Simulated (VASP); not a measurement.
## Run report: La2Bi2S4OF, geometry relaxation (part 1 of 3)

La2Bi2S4OF (P-4m2, 10 atoms in the cell), computed with Kohn-Sham DFT of a periodic cell, LDA, VASP PAW LDA potentials, recommended, no spin polarisation (VASP 6.6.1).

The structure derives from a Materials Project entry.

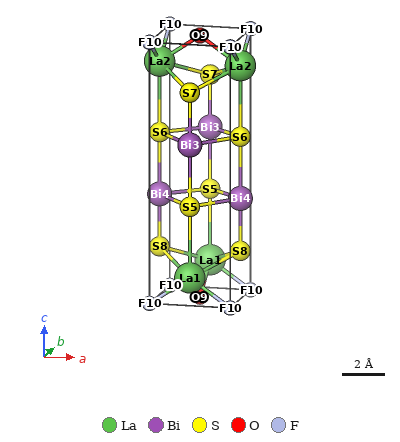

Fig. 1: The structure as given in the input (ball-and-stick view of the cell of the calculation, seen slightly off an axis; atoms are numbered from 1 in the order of the input). An atom can appear more than once, as a periodic image.

**INCAR**
```
PREC = Accurate
ENCUT = 600
EDIFF = 1E-7
ISMEAR = 1
SIGMA = 0.1
LREAL = False
LASPH = True
NELM = 80
ALGO = Normal
ISIF = 3
LWAVE = False
LCHARG = False
IBRION = 2
NSW = 90
EDIFFG = -0.005
KPAR = 4
```

**KPOINTS**
```
regular mesh
0
Gamma
  10 10 4
```

**POSCAR**
```
La2Bi2S4OF                              
1.0
    4.0140191691      0.0000000000      0.0000000000
    0.0000000000      4.0140191691      0.0000000000
    0.0000000000      0.0000000000     12.9173221716
  La              Bi              S               O               F             
     2     2     4     1     1
Direct
     0.5000000000000000    0.0000000000000000    0.1066864045516942
     0.0000000000000000    0.5000000000000000    0.8933135954483059
     0.5000000000000000    0.0000000000000000    0.6152785184012415
     1.0000000000000000    0.5000000000000000    0.3847214815987585
     0.5000000000000000    0.0000000000000000    0.3786691755042550
     0.0000000000000000    0.5000000000000000    0.6213308244957452
     0.5000000000000000    0.0000000000000000    0.8159284886430737
     1.0000000000000000    0.5000000000000000    0.1840715113569261
     0.5000000000000000    0.5000000000000000    0.0000000000000000
     0.0000000000000000    0.0000000000000000    0.0000000000000000
```

Run as:
```bash
cat potpaw_LDA.64/La/POTCAR potpaw_LDA.64/Bi_d/POTCAR potpaw_LDA.64/S/POTCAR potpaw_LDA.64/O/POTCAR potpaw_LDA.64/F/POTCAR > POTCAR
mpirun -np 4 vasp_std > vasp.out
```

**OSZICAR**
```
N       E                     dE             d eps       ncg     rms          rms(c)
DAV:   1     0.112469450543E+04    0.11247E+04   -0.40646E+04  6726   0.256E+03
DAV:   2     0.256802384858E+03   -0.86789E+03   -0.82513E+03  6850   0.552E+02
DAV:   3    -0.107572613397E+02   -0.26756E+03   -0.25805E+03  9150   0.274E+02
DAV:   4    -0.653000599883E+02   -0.54543E+02   -0.52458E+02 11275   0.109E+02
DAV:   5    -0.716356406540E+02   -0.63356E+01   -0.62586E+01 11749   0.352E+01    0.141E+01
DAV:   6    -0.655987353709E+02    0.60369E+01   -0.44189E+01 10532   0.301E+01    0.104E+01
DAV:   7    -0.661062645136E+02   -0.50753E+00   -0.98816E+00 11466   0.164E+01    0.664E+00
DAV:   8    -0.660450543700E+02    0.61210E-01   -0.18838E+00 10996   0.687E+00    0.303E+00
DAV:   9    -0.660286653359E+02    0.16389E-01   -0.54485E-01 11948   0.414E+00    0.891E-01
DAV:  10    -0.660272611555E+02    0.14042E-02   -0.12241E-01 11100   0.180E+00    0.533E-01
DAV:  11    -0.660262796922E+02    0.98146E-03   -0.42111E-02 12508   0.113E+00    0.325E-01
DAV:  12    -0.660254106518E+02    0.86904E-03   -0.56229E-03  9636   0.433E-01    0.153E-01
DAV:  13    -0.660254574028E+02   -0.46751E-04   -0.39031E-03 11652   0.263E-01    0.582E-02
DAV:  14    -0.660254606774E+02   -0.32746E-05   -0.46388E-04 11396   0.132E-01    0.255E-02
DAV:  15    -0.660254628327E+02   -0.21553E-05   -0.14222E-04 11412   0.682E-02    0.202E-02
DAV:  16    -0.660254605632E+02    0.22695E-05   -0.28122E-05 11196   0.247E-02    0.984E-03
DAV:  17    -0.660254610407E+02   -0.47757E-06   -0.15800E-05 10652   0.177E-02    0.539E-03
DAV:  18    -0.660254608818E+02    0.15896E-06   -0.14667E-06 10188   0.779E-03    0.350E-03
DAV:  19    -0.660254607915E+02    0.90236E-07   -0.11583E-06  8772   0.469E-03    0.145E-03
DAV:  20    -0.660254607903E+02    0.12587E-08   -0.10927E-07  6100   0.261E-03
   1 F= -.66025461E+02 E0= -.66025533E+02  d E =-.660255E+02
       N       E                     dE             d eps       ncg     rms          rms(c)
DAV:   1    -0.660255287014E+02   -0.67910E-04   -0.34666E-03  9924   0.457E-01    0.533E-02
DAV:   2    -0.660254868626E+02    0.41839E-04   -0.35644E-04 11308   0.183E-01    0.230E-02
DAV:   3    -0.660254743174E+02    0.12545E-04   -0.83700E-05 11468   0.648E-02    0.101E-02
DAV:   4    -0.660254728901E+02    0.14273E-05   -0.15377E-05 11340   0.255E-02    0.507E-03
DAV:   5    -0.660254724310E+02    0.45912E-06   -0.35496E-06 10612   0.119E-02    0.325E-03
DAV:   6    -0.660254723713E+02    0.59603E-07   -0.13202E-06  9740   0.624E-03    0.139E-03
DAV:   7    -0.660254723514E+02    0.19902E-07   -0.16455E-07  5980   0.381E-03
   2 F= -.66025472E+02 E0= -.66025544E+02  d E =-.115612E-04
       N       E                     dE             d eps       ncg     rms          rms(c)
DAV:   1    -0.660254727022E+02   -0.33085E-06   -0.19685E-05  9884   0.358E-02    0.392E-03
DAV:   2    -0.660254725149E+02    0.18730E-06   -0.25113E-06 11132   0.158E-02    0.171E-03
DAV:   3    -0.660254724436E+02    0.71307E-07   -0.49502E-07  8028   0.480E-03
   3 F= -.66025472E+02 E0= -.66025544E+02  d E =-.116533E-04
       N       E                     dE             d eps       ncg     rms          rms(c)
DAV:   1    -0.660254854939E+02   -0.12979E-04   -0.11702E-03  8676   0.235E-01    0.211E-02
DAV:   2    -0.660254871656E+02   -0.16717E-05   -0.14476E-04 11436   0.984E-02    0.114E-02
DAV:   3    -0.660254839012E+02    0.32644E-05   -0.94376E-06 11276   0.230E-02    0.710E-03
DAV:   4    -0.660254826754E+02    0.12258E-05   -0.29186E-06 10700   0.107E-02    0.276E-03
DAV:   5    -0.660254825558E+02    0.11961E-06   -0.91765E-07  9372   0.595E-03    0.157E-03
DAV:   6    -0.660254825546E+02    0.11396E-08   -0.93604E-08  5420   0.309E-03
   4 F= -.66025483E+02 E0= -.66025555E+02  d E =-.101111E-04
       N       E                     dE             d eps       ncg     rms          rms(c)
DAV:   1    -0.660255216175E+02   -0.39062E-04   -0.10563E-02  8627   0.703E-01    0.634E-02
DAV:   2    -0.660255367907E+02   -0.15173E-04   -0.12903E-03 11356   0.290E-01    0.336E-02
DAV:   3    -0.660255083504E+02    0.28440E-04   -0.84405E-05 11170   0.693E-02    0.210E-02
DAV:   4    -0.660254977398E+02    0.10611E-04   -0.26388E-05 11356   0.317E-02    0.820E-03
DAV:   5    -0.660254966226E+02    0.11172E-05   -0.74982E-06 10703   0.169E-02    0.471E-03
DAV:   6    -0.660254966402E+02   -0.17580E-07   -0.10301E-06  9828   0.742E-03    0.332E-03
DAV:   7    -0.660254966141E+02    0.26095E-07   -0.88568E-08  5527   0.312E-03
   5 F= -.66025497E+02 E0= -.66025570E+02  d E =-.241705E-04
       N       E                     dE             d eps       ncg     rms          rms(c)
DAV:   1    -0.660254971456E+02   -0.50538E-06   -0.15407E-03  8820   0.169E-01    0.202E-02
DAV:   2    -0.660255097978E+02   -0.12652E-04   -0.19674E-04 11175   0.892E-02    0.757E-03
DAV:   3    -0.660255082750E+02    0.15227E-05   -0.91982E-06 10124   0.241E-02    0.602E-03
DAV:   4    -0.660255077266E+02    0.54844E-06   -0.27117E-06  9714   0.955E-03    0.358E-03
DAV:   5    -0.660255076541E+02    0.72508E-07   -0.62778E-07  8348   0.485E-03
   6 F= -.66025508E+02 E0= -.66025577E+02  d E =-.110400E-04
```

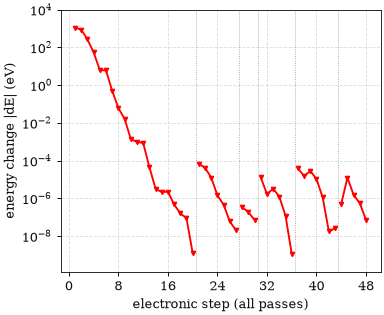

Fig. 2: Convergence of the self-consistent field: energy change |dE| against the electronic step. Each stretch between dotted lines is the SCF of one geometry step of a relaxation. The 6 ionic steps take 3 to 20 electronic steps each.

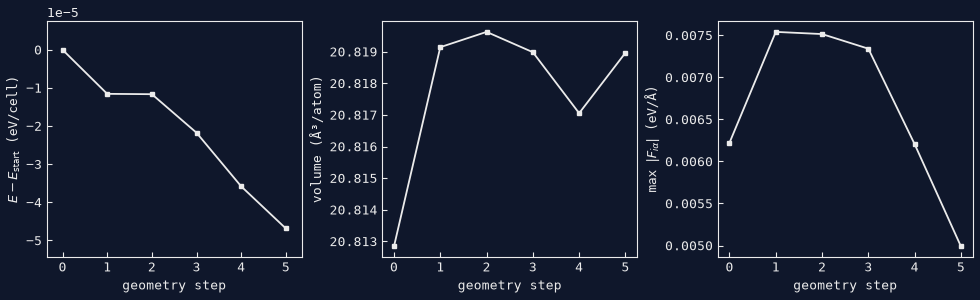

Fig. 3: Progress of the relaxation, step by step (steps are counted from 0). After 5 geometry steps the energy has fallen by next to nothing (0.0 meV per cell of the calculation). Largest force component: 0.0062 eV/Å at the start, 0.005 eV/Å at the end. No atom moves by more than 0.005 Å relative to the cell. Among the contacts that change: La1–S5 3.513 → 3.519 Å, La1–S7 3.756 → 3.760 Å. The space group stays P-4m2 (No. 115). (Atoms are counted from 1 in the order of the input.)

**Parts of OUTCAR**
```
PREC = Accurate
   ENCUT = 600
   EDIFF = 1E-7
   ISMEAR = 1
   LREAL = False
   LASPH = True
   NELM = 80
   ISIF = 3
   IBRION = 2
   NSW = 90
   EDIFFG = -0.005

 ion  position               nearest neighbor table
   1  0.500  0.000  0.107-   9 2.43  10 2.43   9 2.43  10 2.43   8 3.01   8 3.01   8 3.01   8 3.01

   2  0.000  0.500  0.893-   9 2.43  10 2.43  10 2.43   9 2.43   7 3.01   7 3.01   7 3.01   7 3.01

   3  0.500  0.000  0.615-   7 2.59   6 2.84   6 2.84   6 2.84   6 2.84   5 3.06
   4  0.000  0.500  0.385-   8 2.59   5 2.84   5 2.84   5 2.84   5 2.84   6 3.06
   5  0.500  0.000  0.379-   4 2.84   4 2.84   4 2.84   4 2.84   3 3.06
   6  0.000  0.500  0.621-   3 2.84   3 2.84   3 2.84   3 2.84   4 3.06
   7  0.500  0.000  0.816-   3 2.59   2 3.01   2 3.01   2 3.01   2 3.01
   8  0.000  0.500  0.184-   4 2.59   1 3.01   1 3.01   1 3.01   1 3.01
   9  0.500  0.500  0.000-   1 2.43   2 2.43   1 2.43   2 2.43
  10  0.000  0.000  0.000-   1 2.43   2 2.43   2 2.43   1 2.43

  LATTYP: Found a simple tetragonal cell.
 ALAT       =     4.0140191691
 C/A-ratio  =     3.2180519393

  Lattice vectors:

 A1 = (   4.0140191691,   0.0000000000,   0.0000000000)
 A2 = (   0.0000000000,   4.0140191691,   0.0000000000)
 A3 = (   0.0000000000,   0.0000000000,  12.9173221716)

Analysis of symmetry for initial positions (statically):
=====================================================================
 Subroutine PRICEL returns:
 Original cell was already a primitive cell.

 Routine SETGRP: Setting up the symmetry group for a
 simple tetragonal supercell.

 Subroutine GETGRP returns: Found  8 space group operations
 (whereof  8 operations were pure point group operations)
 out of a pool of 16 trial point group operations.

The static configuration has the point symmetry D_2d.

Analysis of symmetry for dynamics (positions and initial velocities):
=====================================================================
 Subroutine PRICEL returns:
 Original cell was already a primitive cell.

 Routine SETGRP: Setting up the symmetry group for a
 simple tetragonal supercell.

 Subroutine GETGRP returns: Found  8 space group operations
 (whereof  8 operations were pure point group operations)
 out of a pool of 16 trial point group operations.

The dynamic configuration has the point symmetry D_2d.

 Subroutine INISYM returns: Found  8 space group operations
 (whereof  8 operations are pure point group operations),
 and found     1 'primitive' translations

----------------------------------------------------------------------------------------

                                     Primitive cell

  volume of cell :     208.1284

  direct lattice vectors                    reciprocal lattice vectors
     4.014019169  0.000000000  0.000000000     0.249126862  0.000000000  0.000000000
     0.000000000  4.014019169  0.000000000     0.000000000  0.249126862  0.000000000
     0.000000000  0.000000000 12.917322172     0.000000000  0.000000000  0.077415426

  length of vectors
     4.014019169  4.014019169 12.917322172     0.249126862  0.249126862  0.077415426

  position of ions in fractional coordinates (direct lattice)
     0.500000000  0.000000000  0.106686405
     0.000000000  0.500000000  0.893313595
     0.500000000  0.000000000  0.615278518
     0.000000000  0.500000000  0.384721482
     0.500000000  0.000000000  0.378669176
     0.000000000  0.500000000  0.621330824
     0.500000000  0.000000000  0.815928489
     0.000000000  0.500000000  0.184071511
     0.500000000  0.500000000  0.000000000
     0.000000000  0.000000000  0.000000000

  ion indices of the primitive-cell ions
   primitive index   ion index
                 1           1
                 2           2
                 3           3
                 4           4
                 5           5
                 6           6
                 7           7
                 8           8
                 9           9
                10          10

----------------------------------------------------------------------------------------

 KPOINTS: regular mesh

Automatic generation of k-mesh.
 Grid dimensions read from file:
 generate k-points for:   10   10    4

 Generating k-lattice:

  Cartesian coordinates                     Fractional coordinates (reciprocal lattice)
     0.024912686  0.000000000  0.000000000     0.100000000  0.000000000  0.000000000
     0.000000000  0.024912686  0.000000000     0.000000000  0.100000000  0.000000000
     0.000000000  0.000000000  0.019353857     0.000000000  0.000000000  0.250000000

  Length of vectors
     0.024912686  0.024912686  0.019353857

  Shift w.r.t. Gamma in fractional coordinates (k-lattice)
     0.000000000  0.000000000  0.000000000

 Subroutine IBZKPT returns following result:
 ===========================================

 Found     63 irreducible k-points:

 Following reciprocal coordinates:
            Coordinates               Weight
  0.000000  0.000000  0.000000      1.000000
  0.100000  0.000000  0.000000      4.000000
  0.200000  0.000000  0.000000      4.000000
  0.300000  0.000000  0.000000      4.000000
  0.400000  0.000000  0.000000      4.000000
  0.500000  0.000000  0.000000      2.000000
  0.100000  0.100000  0.000000      4.000000
  0.200000  0.100000  0.000000      8.000000
  0.300000  0.100000  0.000000      8.000000
  0.400000  0.100000  0.000000      8.000000
  0.500000  0.100000  0.000000      4.000000
  0.200000  0.200000  0.000000      4.000000
  0.300000  0.200000  0.000000      8.000000
  0.400000  0.200000  0.000000      8.000000
  0.500000  0.200000  0.000000      4.000000
  0.300000  0.300000  0.000000      4.000000
  0.400000  0.300000  0.000000      8.000000
  0.500000  0.300000  0.000000      4.000000
  0.400000  0.400000  0.000000      4.000000
  0.500000  0.400000  0.000000      4.000000
  0.500000  0.500000  0.000000      1.000000
  0.000000  0.000000  0.250000      2.000000
  0.100000  0.000000  0.250000      8.000000
  0.200000  0.000000  0.250000      8.000000
 [... further k-points ...]
   k-points           NKPTS =     63   k-points in BZ     NKDIM =     63   number of bands    NBANDS=     53
   number of dos      NEDOS =    301   number of ions     NIONS =     10
   total plane-waves  NPLWV = 110592
   dimension x,y,z NGX =    32 NGY =   32 NGZ =  108
   dimension x,y,z NGXF=    64 NGYF=   64 NGZF=  216
   ions per type =               2   2   4   1   1
   NGX,Y,Z   is equivalent  to a cutoff of  13.25, 13.25, 13.90 a.u.
   NGXF,Y,Z  is equivalent  to a cutoff of  26.51, 26.51, 27.80 a.u.
 SYSTEM =  unknown system
   PREC   = accura    normal or accurate (medium, high low for compatibility)
   ISTART =      0    job   : 0-new  1-cont  2-samecut
   ICHARG =      2    charge: 1-file 2-atom 10-const
   ISPIN  =      1    spin polarized calculation?
   LNONCOLLINEAR =      F non collinear calculations
   LSORBIT =      F    spin-orbit coupling
   LASPH  =      T    aspherical Exc in radial PAW
   ENCUT  =  600.0 eV  44.10 Ry    6.64 a.u.   8.02  8.02 25.80*2*pi/ulx,y,z
   NELM   =     80;   NELMIN=  2; NELMDL= -5     # of ELM steps
   EDIFF  = 0.1E-06   stopping-criterion for ELM
   LREAL  =      F    real-space projection
   EDIFFG = -.5E-02   stopping-criterion for IOM
   NSW    =     90    number of steps for IOM
   IBRION =      2    ionic relax: 0-MD 1-quasi-New 2-CG
   NFREE  =      1    steps in history (QN), initial steepest desc. (CG)
   ISIF   =      3    stress and relaxation
   ISYM   =      2    0-nonsym 1-usesym 2-fastsym
   POTIM  = 0.5000    time-step for ionic-motion
   TEBEG  =    0.0;   TEEND  =   0.0 temperature during run
   PSTRESS=    0.0 pullay stress
   NELECT =      89.0000    total number of electrons
   NUPDOWN=      -1.0000    fix difference up-down
   EMIN   =  10.00;   EMAX   =-10.00  energy-range for DOS
   EFERMI =   0.00;   METHOD = LEGACY
   ISMEAR =     1;   SIGMA  =   0.10  broadening in eV -4-tet -1-fermi 0-gaus
   EFERMI_NEDOS =   21; number of points for ismear=-14 and -15
   IALGO  =     38    algorithm
   IMIX   =      4    mixing-type and parameters
     AMIX     =   0.40;   BMIX     =  1.00
     AMIX_MAG =   1.60;   BMIX_MAG =  1.00
  volume/ion in A,a.u.               =      20.81       140.45
  Fermi-wavevector in a.u.,A,eV,Ry     =   1.233373  2.330737 20.697298  1.521209
  Thomas-Fermi vector in A             =   2.368106
   LORBIT       =      0    0 simple, 1 ext, 2 COOP (PROOUT), +10 PAW based schemes
   GGA     = CA    functional components
   LHFCALC =     F    Hartree Fock is set to
   AEXX    =    0.0000 exact exchange contribution
   IVDW    =     0    specifies the selected vdW correction
   LEPSILON=     F    determine dielectric tensor
   LRPA    =     F    only Hartree local field effects (RPA)
 conjugate gradient relaxation of ions
 non-spin polarized calculation
 Methfessel and Paxton  Order N= 1 SIGMA  =   0.10
  energy-cutoff  :      600.00
  volume of cell :      208.13
 maximum number of plane-waves:      7016
   NGX = 17   NGY = 17   NGZ = 51

--------------------------------------- Ionic step        1  -------------------------------------------

 number of electron      89.0000018 magnetization

 Free energy of the ion-electron system (eV)
  ---------------------------------------------------
  ext. energy  EPLUGINS =         0.00000000
  ---------------------------------------------------
  free energy    TOTEN  =       -66.02546079 eV

  energy without entropy =      -66.02567842  energy(sigma->0) =      -66.02553334
```

Time and hardware: the LDA cell relaxation behind this (10 atoms in its input) took 14 min of wall time on 4 MPI ranks of Intel Xeon Platinum 8488C (Sapphire Rapids). The host was shared with other jobs.
